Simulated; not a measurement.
# Zr2N: response to a shear that moves c along a, part 2 of 2

A series on Zr2N: a shear that moves c along a, +0 to +12 %; the cell is held and the atoms relax. Wanted: energy, stress and any gap along the series.

DFT PBEsol, scalar-relativistic, plane waves, PAW. Earlier steps stand in the parts before.

## 4. The cell strained by +6.0 %

The input, input.yaml:

```yaml
crystal:
  lattice:
    - [5.3700487857, 0.0, 0.0]
    - [0.0, 5.3700487857, 0.0]
    - [0.1963573788, 0.0, 3.2726229792]
  atoms:
    - { symbol: Zr, position: [0.2957508504, 0.2964063878, 0.002672781] }
    - { symbol: Zr, position: [0.7042491496, 0.7035936122, -0.002672781] }
    - { symbol: Zr, position: [0.7957508504, 0.2035936122, 0.502672781] }
    - { symbol: Zr, position: [0.2042491496, 0.7964063878, 0.497327219] }
    - { symbol: "N", position: [0.0, 0.0, 0.0] }
    - { symbol: "N", position: [0.5, 0.5, 0.5] }
basis:
  ecutwfc: 420
kpoints:
  mp_grid: { grid: [8, 8, 12] }
hamiltonian:
  xc: pbesol
scf:
  occupations: { method: gaussian, width: 0.1 }
output:
  forces: true
  stress: true
  eigenvalues: true
relax:
  adjacent_minimum: "off"
  f_tol: 0.008
  max_steps: 40
```

Command:

```
$ dft run input.yaml --threads 1 --pin off --max-ram 2560MiB --backend cpu --events-out ev --progress --plain --runs-dir out
```

What it wrote, cut to the lines that bear on the results:

```text
Warning: output.stress: scf.convergence.dr2_threshold = 6.4e-8 eV (the default of a walk held to its f_tol) is looser than the 6e-10 eV advised for a printed stress (1e-10 eV for each atom of the cell: 6). What an SCF threshold leaves in a stress goes as its square root, and in the free [...]
Warning: RAYON_NUM_THREADS=1 ignored (pool sized by the plan → 1); use --threads N
[...]
Pseudopotentials: kind: paw
Pseudopotential: Zr, paw, valence charge 12, recommended cutoff 420 eV (normal), Zr.paw
Pseudopotential: N, paw, valence charge 5, recommended cutoff 420 eV (normal), N.paw
Functional definition: PBEsol
[...]
Crystal: 6 atoms, lattice volume = 94.374 Å³
Basis set: ecut = 420 eV, 1851 PW (Γ), exchange–correlation on 72×72×48 points (8 copies of the dense FFT grid, shifted against one another)
Bands: 35, of which v1, the nominal top of the filled ones, is band 29 counted from 1 (28 counted from 0)
Symmetry: 4 space group operations
Space group: P21/c (ITA 14), of the structure as read, at distance tolerance 4.6e-5 Å
k-points: 250 of 768
[...]
  atom   3  Zr    -0.00301544    -0.00307299    -0.00550307
  atom   4  Zr     0.00301544     0.00307299     0.00550307
  atom   5  N      0.00000000     0.00000000     0.00000000
  atom   6  N      0.00000000    -0.00000000     0.00000000
[...]
--- Stress (GPa, compression-positive) ---
       -0.239696       0.000000      -7.436681
        0.000000       0.205639       0.000000
       -7.436680       0.000000       0.471136
  P = ⅓ Tr σ = 0.1457 GPa (1.457 kbar)
--- Band table (eV; the first three rows and the last of 250) ---
[...]
--- Relaxed structure (2 steps of the walk, 2 accepted, 0 SCFs on fresh bases) ---
  F+E_penalty+E_count = -17279.64395118 eV   max|allowed force component| = 5.503e-3 eV/Å
  atoms:
    - { symbol: Zr, position: [0.295089353527104, 0.2967022723365843, 0.003957622226048517] }
    - { symbol: Zr, position: [0.7049106464728958, 0.7032977276634156, -0.003957622226048517] }
    - { symbol: Zr, position: [0.7950893535271042, 0.20329772766341564, 0.5039576222260487] }
    - { symbol: Zr, position: [0.20491064647289595, 0.7967022723365842, 0.49604237777395155] }
    - { symbol: N, position: [3.735863686649655e-36, -6.729933722840941e-21, 0.0] }
    - { symbol: N, position: [0.5, 0.5, 0.5000000000000001] }
```

It took 79 s on 1 thread of Intel Xeon at 2.70GHz, shared host; peak memory 0.83 GiB.

Relaxation path:

```
step  energy from step 1 (eV/cell)  largest force component (eV/Å)
   1                        0.0000                          0.0390
   2                       -0.0004                          0.0055
```

Step 1 is the start.

## 5. The cell strained by +8.0 %

The input, input.yaml:

```yaml
crystal:
  lattice:
    - [5.3700487857, 0.0, 0.0]
    - [0.0, 5.3700487857, 0.0]
    - [0.2618098383, 0.0, 3.2726229792]
  atoms:
    - { symbol: Zr, position: [0.2950893535, 0.2967022723, 0.0039576222] }
    - { symbol: Zr, position: [0.7049106465, 0.7032977277, -0.0039576222] }
    - { symbol: Zr, position: [0.7950893535, 0.2032977277, 0.5039576222] }
    - { symbol: Zr, position: [0.2049106465, 0.7967022723, 0.4960423778] }
    - { symbol: "N", position: [0.0, 0.0, 0.0] }
    - { symbol: "N", position: [0.5, 0.5, 0.5] }
basis:
  ecutwfc: 420
kpoints:
  mp_grid: { grid: [8, 8, 12] }
hamiltonian:
  xc: pbesol
scf:
  occupations: { method: gaussian, width: 0.1 }
output:
  forces: true
  stress: true
  eigenvalues: true
relax:
  adjacent_minimum: "off"
  f_tol: 0.008
  max_steps: 40
```

Command:

```
$ dft run input.yaml --threads 1 --pin off --max-ram 2560MiB --backend cpu --events-out ev --progress --plain --runs-dir out
```

What it wrote, cut to the lines that bear on the results:

```text
Warning: output.stress: scf.convergence.dr2_threshold = 6.4e-8 eV (the default of a walk held to its f_tol) is looser than the 6e-10 eV advised for a printed stress (1e-10 eV for each atom of the cell: 6). What an SCF threshold leaves in a stress goes as its square root, and in the free [...]
Warning: RAYON_NUM_THREADS=1 ignored (pool sized by the plan → 1); use --threads N
[...]
Pseudopotentials: kind: paw
Pseudopotential: Zr, paw, valence charge 12, recommended cutoff 420 eV (normal), Zr.paw
Pseudopotential: N, paw, valence charge 5, recommended cutoff 420 eV (normal), N.paw
Functional definition: PBEsol
[...]
Crystal: 6 atoms, lattice volume = 94.374 Å³
Basis set: ecut = 420 eV, 1855 PW (Γ), exchange–correlation on 72×72×48 points (8 copies of the dense FFT grid, shifted against one another)
Bands: 35, of which v1, the nominal top of the filled ones, is band 29 counted from 1 (28 counted from 0)
Symmetry: 4 space group operations
Space group: P21/c (ITA 14), of the structure as read, at distance tolerance 4.6e-5 Å
k-points: 250 of 768
[...]
  atom   3  Zr    -0.00493168    -0.00516673    -0.00636196
  atom   4  Zr     0.00493168     0.00516673     0.00636196
  atom   5  N     -0.00000000     0.00000000    -0.00000000
  atom   6  N      0.00000000     0.00000000     0.00000000
[...]
--- Stress (GPa, compression-positive) ---
       -0.354147       0.000000      -9.797040
        0.000000       0.462878       0.000000
       -9.797039       0.000000       0.763408
  P = ⅓ Tr σ = 0.2907 GPa (2.907 kbar)
--- Band table (eV; the first three rows and the last of 250) ---
[...]
--- Relaxed structure (2 steps of the walk, 2 accepted, 0 SCFs on fresh bases) ---
  F+E_penalty+E_count = -17279.54236445 eV   max|allowed force component| = 6.362e-3 eV/Å
  atoms:
    - { symbol: Zr, position: [0.29408664818730423, 0.2971887459140342, 0.005256081353552369] }
    - { symbol: Zr, position: [0.7059133518126958, 0.7028112540859658, -0.005256081353552369] }
    - { symbol: Zr, position: [0.794086648187304, 0.20281125408596576, 0.5052560813535524] }
    - { symbol: Zr, position: [0.20591335181269577, 0.7971887459140343, 0.4947439186464477] }
    - { symbol: N, position: [0.0, -1.3459867445681883e-20, 0.0] }
    - { symbol: N, position: [0.49999999999999994, 0.5, 0.5000000000000001] }
```

It took 1.7 min on 1 thread of Intel Xeon at 2.70GHz, shared host; peak memory 0.83 GiB.

Step by step:

```csv
step,E - E(step 1) (eV/cell),largest force component (eV/Å)
1,0.0000,0.0397
2,-0.0006,0.0064
```

Step 1 is the start.

## 6. At +12.0 %

The input, input.yaml:

```yaml
crystal:
  lattice:
    - [5.3700487857, 0.0, 0.0]
    - [0.0, 5.3700487857, 0.0]
    - [0.3927147575, 0.0, 3.2726229792]
  atoms:
    - { symbol: Zr, position: [0.2940866482, 0.2971887459, 0.0052560814] }
    - { symbol: Zr, position: [0.7059133518, 0.7028112541, -0.0052560814] }
    - { symbol: Zr, position: [0.7940866482, 0.2028112541, 0.5052560814] }
    - { symbol: Zr, position: [0.2059133518, 0.7971887459, 0.4947439186] }
    - { symbol: "N", position: [0.0, 0.0, 0.0] }
    - { symbol: "N", position: [0.5, 0.5, 0.5] }
basis:
  ecutwfc: 420
kpoints:
  mp_grid: { grid: [8, 8, 12] }
hamiltonian:
  xc: pbesol
scf:
  occupations: { method: gaussian, width: 0.1 }
output:
  forces: true
  stress: true
  eigenvalues: true
relax:
  adjacent_minimum: "off"
  f_tol: 0.008
  max_steps: 40
```

Command:

```
$ dft run input.yaml --threads 1 --pin off --max-ram 2560MiB --backend cpu --events-out ev --progress --plain --runs-dir out
```

What it wrote, cut to the lines that bear on the results:

```text
Warning: output.stress: scf.convergence.dr2_threshold = 6.4e-8 eV (the default of a walk held to its f_tol) is looser than the 6e-10 eV advised for a printed stress (1e-10 eV for each atom of the cell: 6). What an SCF threshold leaves in a stress goes as its square root, and in the free [...]
Warning: RAYON_NUM_THREADS=1 ignored (pool sized by the plan → 1); use --threads N
[...]
Pseudopotentials: kind: paw
Pseudopotential: Zr, paw, valence charge 12, recommended cutoff 420 eV (normal), Zr.paw
Pseudopotential: N, paw, valence charge 5, recommended cutoff 420 eV (normal), N.paw
Functional definition: PBEsol
[...]
Crystal: 6 atoms, lattice volume = 94.374 Å³
Basis set: ecut = 420 eV, 1855 PW (Γ), exchange–correlation on 72×72×48 points (8 copies of the dense FFT grid, shifted against one another)
Bands: 35, of which v1, the nominal top of the filled ones, is band 29 counted from 1 (28 counted from 0)
Symmetry: 4 space group operations
Space group: P21/c (ITA 14), of the structure as read, at distance tolerance 4.6e-5 Å
k-points: 250 of 768
[...]
  atom   3  Zr     0.00123347    -0.00276472     0.00000550
  atom   4  Zr    -0.00123347     0.00276472    -0.00000550
  atom   5  N     -0.00000000     0.00000000     0.00000000
  atom   6  N      0.00000000     0.00000000     0.00000000
[...]
--- Stress (GPa, compression-positive) ---
       -1.244629      -0.000000     -14.045181
       -0.000000       1.787270       0.000000
      -14.045181       0.000000       1.398963
  P = ⅓ Tr σ = 0.6472 GPa (6.472 kbar)
--- Band table (eV; the first three rows and the last of 250) ---
[...]
--- Relaxed structure (4 steps of the walk, 4 accepted, 0 SCFs on fresh bases) ---
  F+E_penalty+E_count = -17279.26055263 eV   max|allowed force component| = 2.765e-3 eV/Å
  atoms:
    - { symbol: Zr, position: [0.2868385627036428, 0.30303049258295844, 0.008047949214319559] }
    - { symbol: Zr, position: [0.7131614372963574, 0.6969695074170416, -0.008047949214319559] }
    - { symbol: Zr, position: [0.7868385627036426, 0.19696950741704156, 0.5080479492143196] }
    - { symbol: Zr, position: [0.2131614372963573, 0.8030304925829583, 0.4919520507856805] }
    - { symbol: N, position: [6.460736373861548e-21, 1.3459867445681883e-19, -8.834521457774046e-20] }
    - { symbol: N, position: [0.49999999999999994, 0.5, 0.5000000000000001] }
```

Run time: 2.8 min. Hardware: 1 thread of Intel Xeon at 2.70GHz, shared host; peak memory 0.83 GiB.

Relaxation path:

```
step  energy from step 1 (eV/cell)  largest force component (eV/Å)
   1                        0.0000                          0.0913
   2                       -0.0033                          0.0144
   3                       -0.0043                          0.0154
   4                       -0.0048                          0.0028
```

Step 1 is the start.

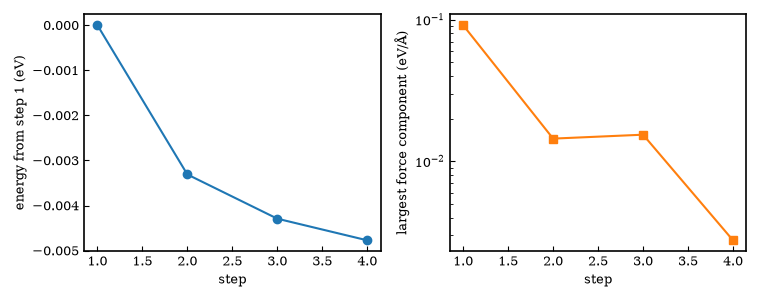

Energy and largest force along the relaxation.

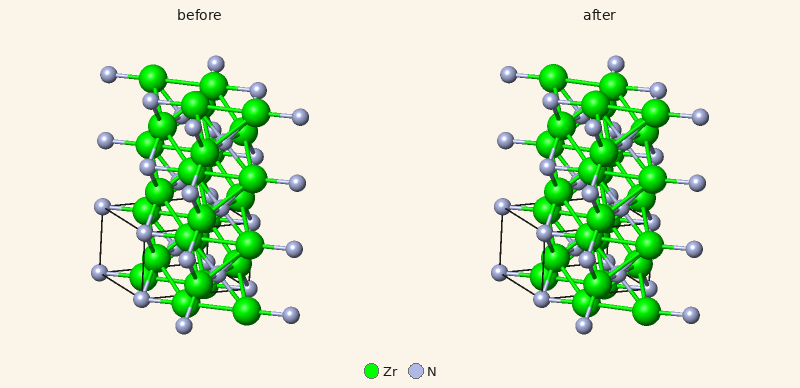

The structure before (left) and after (right) the relaxation, drawn at the same scale. The change is too small to see at this scale.

## 7. All strains together

Lengths are those of the vectors of the cell that was run; stresses in GPa:

| strain (%) | ΔE (meV/atom) | a (Å) | b (Å) | c (Å) | σxx | σyy | σzz | σyz | σxz | σxy |
| --- | --- | --- | --- | --- | --- | --- | --- | --- | --- | --- |
| +0.0 | 0.0 | 5.370 | 5.370 | 3.273 | -0.10 | -0.10 | 0.09 | 0.00 | 0.00 | 0.00 |
| +2.0 | 2.5 | 5.370 | 5.370 | 3.273 | -0.12 | -0.07 | 0.13 | 0.00 | -2.51 | 0.00 |
| +4.0 | 9.9 | 5.370 | 5.370 | 3.275 | -0.16 | 0.03 | 0.26 | 0.00 | -5.00 | 0.00 |
| +6.0 | 22.1 | 5.370 | 5.370 | 3.279 | -0.24 | 0.21 | 0.47 | 0.00 | -7.44 | 0.00 |
| +8.0 | 39.1 | 5.370 | 5.370 | 3.283 | -0.35 | 0.46 | 0.76 | 0.00 | -9.80 | 0.00 |
| +12.0 | 86.1 | 5.370 | 5.370 | 3.296 | -1.24 | 1.79 | 1.40 | 0.00 | -14.05 | 0.00 |

ΔE is over the unstrained cell. Stress in GPa, positive in compression, on the Cartesian axes of the input. 

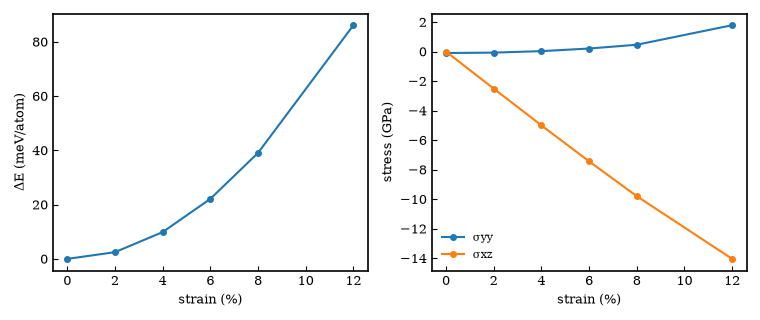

Energy, stress against strain; the lines only join the points.

## 8. Summary of results

What follows sums up all 2 parts.

```
                                  quantity                     value
                       largest energy cost  86.1 meV/atom at +12.0 %
(1/V) d²E/dε², parabola through all points                   118 GPa
```

What this shows: A parabola through all points has a curvature of 118 GPa, a rough value of the shear constant of this plane and direction.
